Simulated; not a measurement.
# GeNH₃ (triplet): one geometry, many settings at a displaced geometry (v1)

Aim: run GeNH₃ (triplet) at one geometry under a spread of methods and options, and see what each costs and gives.

The runs use an electronic-structure code, Gaussian basis; the settings change from run to run.

27 further runs of the same task are left out: 12 that didn't finish, 15 set aside as unsound or not needed.

## Step 1: The geometry

The geometry is a PBE0/def2-TZVP stationary point (not a proven minimum) with its atoms shifted at random (size 0.040 Å). No spin-orbit coupling is included. The filled d shell of Ge may be among the frozen orbitals whatever the setting's name suggests; the logs give the count.

5 atoms, charge 0, spin multiplicity 3.

Atoms are counted from 1 here; the program's logs count them from 0.

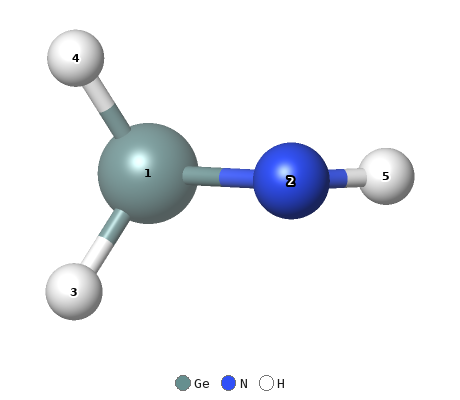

The geometry (germanium teal, nitrogen blue, hydrogen white); atoms are numbered from 1 in the order of the file.

## Step 2: HF/6-31G

Contents of in.yaml:

```yaml
crystal:
  periodic: [false, false, false]
  atoms:
    - {symbol: Ge, position_ang: [-0.046585, 0.002296, 0.307769]}
    - {symbol: N, position_ang: [0.195533, -0.013846, -1.552320]}
    - {symbol: H, position_ang: [0.758330, -1.214057, 0.756798]}
    - {symbol: H, position_ang: [0.655554, 1.242170, 0.786601]}
    - {symbol: H, position_ang: [-0.773817, -0.001171, -2.152056]}
basis:
  gaussian: {orbitals: 6-31G}
magnetization: {spin_polarized: true, initial_magnetization: 2}
hamiltonian: {xc: hf}
scf: {lower_state_search: full}
output: {orbitals: {seedname: orbitals}}
```

Started as:

```sh
dft run in.yaml --threads 1 --pin off --events-out ev --progress --plain --max-ram 2393MiB
```

The program printed:

```text
Functional definition: HF
  name "HF"
  cite "Fock, Z. Phys. 61, 126 (1930) doi:10.1007/BF01340294"
  parent pbe
  exchange = exact_x
  correlation = 0
479 factors; integrals over basis functions are off by at most 4.5e-4 eV
mean field evaluation 1: about -57988.3538 eV, gradient 1.4e1 eV
mean field evaluation 2: about -57988.3568 eV, gradient 1.4e1 eV
mean field evaluation 4: about -57989.9869 eV, gradient 2.1e0 eV
mean field evaluation 8: about -57990.0693 eV, gradient 2.1e-1 eV
mean field evaluation 16: about -57887.6019 eV, gradient 1.1e2 eV
mean field evaluation 32: about -57990.0706 eV, gradient 5.2e-3 eV
mean field evaluation 64: about -57887.6019 eV, gradient 1.1e2 eV
mean field evaluation 96: about -57984.8273 eV, gradient 1.5e1 eV
mean field -57990.07063223 eV, -2131.0957886528 hartree, gradient 1.8e-5 eV, S^2 2.024865; 7 other end points of the search recorded, 0 dependent functions left out
reference -57990.07063223 eV, -2131.0957886528 hartree; 22, 20 occupied and 22, 24 virtual orbitals, 479 factors
Total energy: -57990.07063223 eV, -2131.0957886528 hartree
```

It took 1.2 s on 1 thread of Arm Neoverse V2, shared host.

From the report: ⟨S²⟩ of the determinant 2.025 (pure triplet: 2.00).

## Step 3: CISD/cc-pVDZ

Changes to in.yaml since step 2:

```diff
@@ -9,6 +9,6 @@
 basis:
-  gaussian: {orbitals: 6-31G}
-magnetization: {spin_polarized: true, initial_magnetization: 2}
-hamiltonian: {xc: hf}
-scf: {lower_state_search: full}
-output: {orbitals: {seedname: orbitals}}
+  gaussian: {orbitals: cc-pVDZ}
+magnetization: {spin_polarized: false, initial_magnetization: 2}
+correlation: {active_space: {ras: {orbitals: [5, 2, 34], electrons: 12, max_holes: 2, max_particles: 2}, fixed_orbitals: true}}
+scf: {lower_state_search: off}
+output: {forces: true}
```

Launched as before.

The program printed, cut to the lines that bear on the results:

```text
Functional definition: HF
  name "HF"
  cite "Fock, Z. Phys. 61, 126 (1930) doi:10.1007/BF01340294"
  parent pbe
[...]
595 factors; integrals over basis functions are off by at most 8.7e-4 eV
[...]
mean field -57999.31037716 eV, -2131.4353430161 hartree, gradient 3.8e-6 eV, S^2 2.000000; 0 other end points of the search recorded, 0 dependent functions left out
reference -57999.31037716 eV, -2131.4353430161 hartree; 22, 20 occupied and 34, 36 virtual orbitals, 595 factors
state -58005.88989009 eV, -2131.6771356566 hartree
[...]
Total energy: -58005.88989009 eV, -2131.6771356566 hartree
Atom 0 at    -0.046585     0.002296     0.307769 Å, force    -0.521698    -0.444064    -0.148148 eV/Å
Atom 1 at     0.195533    -0.013846    -1.552320 Å, force    -2.717826     0.123846    -2.289090 eV/Å
Atom 2 at     0.758330    -1.214057     0.756798 Å, force     0.138202    -0.361947     0.258919 eV/Å
Atom 3 at     0.655554     1.242170     0.786601 Å, force     0.352765     0.742331     0.318578 eV/Å
Atom 4 at    -0.773817    -0.001171    -2.152056 Å, force     2.748558    -0.060166     1.859742 eV/Å
Dipole moment:    -0.318837     0.015160     0.053335 e Å
Checks for a lower state left out: starts, cluster_reference, orbital_swaps, neighbouring_geometries, increment
```

Wall time 4.8 s (1 thread of Arm Neoverse V2, shared host).

From the report: 253,791 determinants.

## Step 4: MP2 on UHF/cc-pVDZ

Changes to in.yaml since step 3:

```diff
@@ -10,5 +10,3 @@
   gaussian: {orbitals: cc-pVDZ}
-magnetization: {spin_polarized: false, initial_magnetization: 2}
-correlation: {active_space: {ras: {orbitals: [5, 2, 34], electrons: 12, max_holes: 2, max_particles: 2}, fixed_orbitals: true}}
-scf: {lower_state_search: off}
-output: {forces: true}
+magnetization: {spin_polarized: true, initial_magnetization: 2}
+correlation: {method: mp2, electrons: valence}
```

Launched as before.

The program printed:

```text
Functional definition: HF
  name "HF"
  cite "Fock, Z. Phys. 61, 126 (1930) doi:10.1007/BF01340294"
  parent pbe
  exchange = exact_x
  correlation = 0
595 factors; integrals over basis functions are off by at most 8.7e-4 eV
mean field evaluation 1: about -57997.6157 eV, gradient 1.4e1 eV
mean field evaluation 2: about -57997.6384 eV, gradient 1.4e1 eV
mean field evaluation 4: about -57999.3987 eV, gradient 2.5e0 eV
mean field evaluation 8: about -57999.4980 eV, gradient 1.2e-1 eV
mean field -57999.49846211 eV, -2131.4422550104 hartree, gradient 8.6e-6 eV, S^2 2.023594; 0 other end points of the search recorded, 0 dependent functions left out
10 core orbitals not correlated: weight in the atoms' cores, before any rotation towards them, 1.000 or more for the frozen orbitals, at most 0.000 for the correlated occupied ones
reference -57999.49846211 eV, -2131.4422550104 hartree; 12, 10 occupied and 34, 36 virtual orbitals, 595 factors
second order -6.51774166 eV of doubles, -0.00000000 eV of singles
Total energy: -58006.01620377 eV, -2131.6817775984 hartree
```

Run time: 0.72 s. Hardware: 1 thread of Arm Neoverse V2, shared host.

From the report: ⟨S²⟩ of the determinant 2.024 (pure triplet: 2.00).

## Step 5: CASSCF(2,8)/cc-pVDZ

Changes to in.yaml since step 4:

```diff
@@ -9,4 +9,5 @@
 basis:
-  gaussian: {orbitals: cc-pVDZ}
-magnetization: {spin_polarized: true, initial_magnetization: 2}
-correlation: {method: mp2, electrons: valence}
+  gaussian: {orbitals: cc-pVDZ, point_charges: [{charge: -1.00, position_ang: [5.554, -0.360, 0.135]}]}
+magnetization: {spin_polarized: false, initial_magnetization: 2}
+correlation: {active_space: {window: {electrons: 2, orbitals: 8}}}
+output: {forces: true}
```

Same command.

The program printed, cut to the lines that bear on the results:

```text
Functional definition: HF
  name "HF"
  cite "Fock, Z. Phys. 61, 126 (1930) doi:10.1007/BF01340294"
  parent pbe
[...]
595 factors; integrals over basis functions are off by at most 8.7e-4 eV
[...]
mean field -57999.20543282 eV, -2131.4314863826 hartree, gradient 3.5e-6 eV, S^2 2.000000; 2 other end points of the search recorded, 0 dependent functions left out
reference -57999.20543282 eV, -2131.4314863826 hartree; 22, 20 occupied and 34, 36 virtual orbitals, 595 factors
state -57999.24256646 eV, -2131.4328510187 hartree
[...]
Total energy: -57999.24256646 eV, -2131.4328510187 hartree
Atom 0 at    -0.046585     0.002296     0.307769 Å, force     0.165298    -0.482811    -0.380748 eV/Å
Atom 1 at     0.195533    -0.013846    -1.552320 Å, force    -3.487636     0.146306    -2.433456 eV/Å
Atom 2 at     0.758330    -1.214057     0.756798 Å, force    -0.100261    -0.283010     0.278382 eV/Å
Atom 3 at     0.655554     1.242170     0.786601 Å, force     0.134298     0.684732     0.326087 eV/Å
Atom 4 at    -0.773817    -0.001171    -2.152056 Å, force     3.272324    -0.063922     2.178503 eV/Å
Dipole moment:    -0.243190     0.002239     0.143311 e Å
```

Run time: 8.5 s. Hardware: 1 thread of Arm Neoverse V2, shared host.

From the report: 64 determinants; active occupations 1.00, 1.00, 0.00, 0.00, 0.00, 0.00, 0.00, 0.00.

## Step 6: MP2 on ROHF/cc-pVDZ

Changes to in.yaml since step 5:

```diff
@@ -9,5 +9,5 @@
 basis:
-  gaussian: {orbitals: cc-pVDZ, point_charges: [{charge: -1.00, position_ang: [5.554, -0.360, 0.135]}]}
+  gaussian: {orbitals: cc-pVDZ}
 magnetization: {spin_polarized: false, initial_magnetization: 2}
-correlation: {active_space: {window: {electrons: 2, orbitals: 8}}}
-output: {forces: true}
+correlation: {method: mp2, electrons: outside_noble_gas}
+scf: {lower_state_search: full}
```

Launched as before.

The program printed, cut to the lines that bear on the results:

```text
Functional definition: HF
  name "HF"
  cite "Fock, Z. Phys. 61, 126 (1930) doi:10.1007/BF01340294"
  parent pbe
[...]
595 factors; integrals over basis functions are off by at most 8.7e-4 eV
[...]
mean field -57999.31037716 eV, -2131.4353430161 hartree, gradient 3.8e-6 eV, S^2 2.000000; 7 other end points of the search recorded, 0 dependent functions left out
15 core orbitals not correlated: weight in the atoms' cores, before any rotation towards them, 0.998 or more for the frozen orbitals, at most 0.002 for the correlated occupied ones
reference -57999.31037716 eV, -2131.4353430161 hartree; 7, 5 occupied and 34, 36 virtual orbitals, 595 factors
second order -6.06909838 eV of doubles, -0.10392260 eV of singles
Total energy: -58005.48339815 eV, -2131.6621973531 hartree
```

Run time: 1.7 s. Hardware: 1 thread of Arm Neoverse V2, shared host.

## Step 7: CCSDT(Q) on ROHF/STO-3G

Changes to in.yaml since step 6:

```diff
@@ -9,5 +9,5 @@
 basis:
-  gaussian: {orbitals: cc-pVDZ}
+  gaussian: {orbitals: STO-3G}
 magnetization: {spin_polarized: false, initial_magnetization: 2}
-correlation: {method: mp2, electrons: outside_noble_gas}
-scf: {lower_state_search: full}
+correlation: {method: ccsdt_q, electrons: outside_noble_gas}
+scf: {lower_state_search: light}
```

Launched as before.

The program printed, cut to the lines that bear on the results:

```text
Functional definition: HF
  name "HF"
  cite "Fock, Z. Phys. 61, 126 (1930) doi:10.1007/BF01340294"
  parent pbe
[...]
363 factors; integrals over basis functions are off by at most 4.1e-8 eV
[...]
mean field -57338.57383307 eV, -2107.1537228841 hartree, gradient 1.7e-6 eV, S^2 2.000000; 1 other end points of the search recorded, 0 dependent functions left out
determinant -57338.57383307 eV, -2107.1537228841 hartree, with singles and doubles -57341.12234471 eV, -2107.2473789595 hartree
determinant -57336.39246898 eV, -2107.0735592324 hartree, with singles and doubles -57338.57438163 eV, -2107.1537430431 hartree
15 core orbitals not correlated, not the lowest: weight in the atoms' cores, before any rotation towards them, 0.612 or more for the frozen orbitals, at most 0.418 for the correlated occupied ones
reference -57338.57383307 eV, -2107.1537228841 hartree; 7, 5 occupied and 4, 6 virtual orbitals, 363 factors
second order -1.70833704 eV of doubles, -0.03279122 eV of singles
cycle   1  -2.21958404 eV  change   -4.8e-1 eV  update   7.1e-2
[...]
cycle  17  -2.59211649 eV  change    8.6e-7 eV  update   7.4e-7
perturbative correction -0.00078339 eV, -0.0000287890 hartree
Total energy: -57341.16673295 eV, -2107.2490101970 hartree
```

It took 0.72 s on 1 thread of Arm Neoverse V2, shared host.

From the report: correlation -2.5929 eV; T1 0.022; largest double amplitude 0.07.

## Step 8: BCCD(T) on ROHF/cc-pVDZ

Changes to in.yaml since step 7:

```diff
@@ -9,5 +9,5 @@
 basis:
-  gaussian: {orbitals: STO-3G}
+  gaussian: {orbitals: cc-pVDZ, fitting: {mean_field: def2-universal-jkfit}}
 magnetization: {spin_polarized: false, initial_magnetization: 2}
-correlation: {method: ccsdt_q, electrons: outside_noble_gas}
-scf: {lower_state_search: light}
+correlation: {method: bccd_t, electrons: outside_noble_gas}
+accuracy: high
```

Launched as before.

The program printed, cut to the lines that bear on the results:

```text
Functional definition: HF
  name "HF"
  cite "Fock, Z. Phys. 61, 126 (1930) doi:10.1007/BF01340294"
  parent pbe
[...]
397 factors; integrals over basis functions are off by at most 3.6e-1 eV
[...]
mean field -57999.30882025 eV, -2131.4352858007 hartree, gradient 1.1e-8 eV, S^2 2.000000; 3 other end points of the search recorded, 0 dependent functions left out
[...]
determinant -57999.30882025 eV, -2131.4352858007 hartree, with singles and doubles -58006.44047869 eV, -2131.6973694144 hartree
determinant -57997.66315096 eV, -2131.3748085698 hartree, with singles and doubles -58004.62407283 eV, -2131.6306177300 hartree
15 core orbitals not correlated: weight in the atoms' cores, before any rotation towards them, 0.998 or more for the frozen orbitals, at most 0.002 for the correlated occupied ones
reference -57999.30882025 eV, -2131.4352858007 hartree; 7, 5 occupied and 34, 36 virtual orbitals, 397 factors
second order -6.06291574 eV of doubles, -0.10391891 eV of singles
cycle   1  -7.12128300 eV  change    1.0e-2 eV  update   1.0e-2
[...]
cycle  29  -7.12077997 eV  change   2.3e-10 eV  update  7.3e-10
perturbative correction -0.19866613 eV, -0.0073008454 hartree
Total energy: -58006.62826635 eV, -2131.7042704834 hartree
```

Wall time 3.4 s (1 thread of Arm Neoverse V2, shared host).

From the report: correlation -7.3194 eV; largest double amplitude 0.03.

## Step 9: CCSD(T) on ROHF/cc-pVDZ

Changes to in.yaml since step 8:

```diff
@@ -9,5 +9,4 @@
 basis:
-  gaussian: {orbitals: cc-pVDZ, fitting: {mean_field: def2-universal-jkfit}}
+  gaussian: {orbitals: cc-pVDZ}
 magnetization: {spin_polarized: false, initial_magnetization: 2}
-correlation: {method: bccd_t, electrons: outside_noble_gas}
-accuracy: high
+correlation: {method: ccsd_t, electrons: outside_noble_gas, diis_vectors: 4}
```

Same command.

The program printed, cut to the lines that bear on the results:

```text
Functional definition: HF
  name "HF"
  cite "Fock, Z. Phys. 61, 126 (1930) doi:10.1007/BF01340294"
  parent pbe
[...]
595 factors; integrals over basis functions are off by at most 8.7e-4 eV
[...]
mean field -57999.31037716 eV, -2131.4353430161 hartree, gradient 3.8e-6 eV, S^2 2.000000; 3 other end points of the search recorded, 0 dependent functions left out
[...]
determinant -57999.31037716 eV, -2131.4353430161 hartree, with singles and doubles -58006.44354565 eV, -2131.6974821229 hartree
determinant -57997.66467566 eV, -2131.3748646013 hartree, with singles and doubles -58004.62710273 eV, -2131.6307290770 hartree
15 core orbitals not correlated: weight in the atoms' cores, before any rotation towards them, 0.998 or more for the frozen orbitals, at most 0.002 for the correlated occupied ones
reference -57999.31037716 eV, -2131.4353430161 hartree; 7, 5 occupied and 34, 36 virtual orbitals, 595 factors
second order -6.06909838 eV of doubles, -0.10392260 eV of singles
cycle   1  -7.13337877 eV  change   -2.1e-4 eV  update   1.6e-3
[...]
cycle  10  -7.13428607 eV  change   -1.8e-6 eV  update   8.2e-6
perturbative correction -0.18596611 eV, -0.0068341283 hartree
Total energy: -58006.63062934 eV, -2131.7043573218 hartree
```

Wall time 2.6 s (1 thread of Arm Neoverse V2, shared host).

From the report: correlation -7.3203 eV; T1 0.028; largest double amplitude 0.03.

## Step 10: NEVPT2(2,4)/cc-pVDZ

Changes to in.yaml since step 9:

```diff
@@ -11,2 +11,3 @@
 magnetization: {spin_polarized: false, initial_magnetization: 2}
-correlation: {method: ccsd_t, electrons: outside_noble_gas, diis_vectors: 4}
+correlation: {method: sc_nevpt2, electrons: outside_noble_gas, active_space: {window: {electrons: 2, orbitals: 4}}}
+scf: {lower_state_search: off}
```

The command is unchanged.

The program printed, cut to the lines that bear on the results:

```text
Functional definition: HF
  name "HF"
  cite "Fock, Z. Phys. 61, 126 (1930) doi:10.1007/BF01340294"
  parent pbe
[...]
595 factors; integrals over basis functions are off by at most 8.7e-4 eV
[...]
mean field -57999.31037716 eV, -2131.4353430161 hartree, gradient 3.8e-6 eV, S^2 2.000000; 0 other end points of the search recorded, 0 dependent functions left out
reference -57999.31037716 eV, -2131.4353430161 hartree; 22, 20 occupied and 34, 36 virtual orbitals, 595 factors
state -57999.33488915 eV, -2131.4362438152 hartree
state -57999.33488915 eV, -2131.4362438152 hartree; corrected -58005.56617012 eV, -2131.6652391670 hartree
Total energy: -58005.56617012 eV, -2131.6652391670 hartree
Checks for a lower state left out: stability, starts, cluster_reference, orbital_swaps, neighbouring_geometries, increment
```

Run time: 1.2 s. Hardware: 1 thread of Arm Neoverse V2, shared host.

From the report: 16 determinants; active occupations 1.00, 1.00, 0.00, 0.00.

## Step 11: All runs side by side

Where basis and cores are those of an earlier UCCSDT(Q)/cc-pVDZ run (-58006.6796 eV), and the state is the same kind, the miss against it is given.

```csv
level,correlated,functions,energy (eV),from UCCSDT(Q) (meV),time
HF/6-31G,,44,-57990.0706,,1.2 s
CISD/cc-pVDZ,outside noble gas,56,-58005.8899,789.8,4.8 s
MP2 on UHF/cc-pVDZ,valence,56,-58006.0162,,0.72 s
"CASSCF(2,8)/cc-pVDZ (beside a point charge)",,56,-57999.2426,,8.5 s
MP2 on ROHF/cc-pVDZ,outside noble gas,56,-58005.4834,1196.3,1.7 s
CCSDT(Q) on ROHF/STO-3G,outside noble gas,26,-57341.1667,,0.72 s
BCCD(T) on ROHF/cc-pVDZ,outside noble gas,56,-58006.6283,51.4,3.4 s
CCSD(T) on ROHF/cc-pVDZ,outside noble gas,56,-58006.6306,49.0,2.6 s
"NEVPT2(2,4)/cc-pVDZ",outside noble gas,56,-58005.5662,1113.5,1.2 s
```

## Step 12: Summary of results

| quantity | value |
| --- | --- |
| runs | 9 |
| quickest | MP2 on UHF/cc-pVDZ, 0.72 s |
| slowest | CASSCF(2,8)/cc-pVDZ (beside a point charge), 8.5 s |

**Reading.** Total energies in different bases, with other cores or another treatment of relativity can't be set against each other. CASSCF(2,8)/cc-pVDZ (beside a point charge) took 12 times as long as MP2 on UHF/cc-pVDZ; the jobs differ in more than the method. Among the correlated runs with a miss given, it spans +49 to +1196 meV.
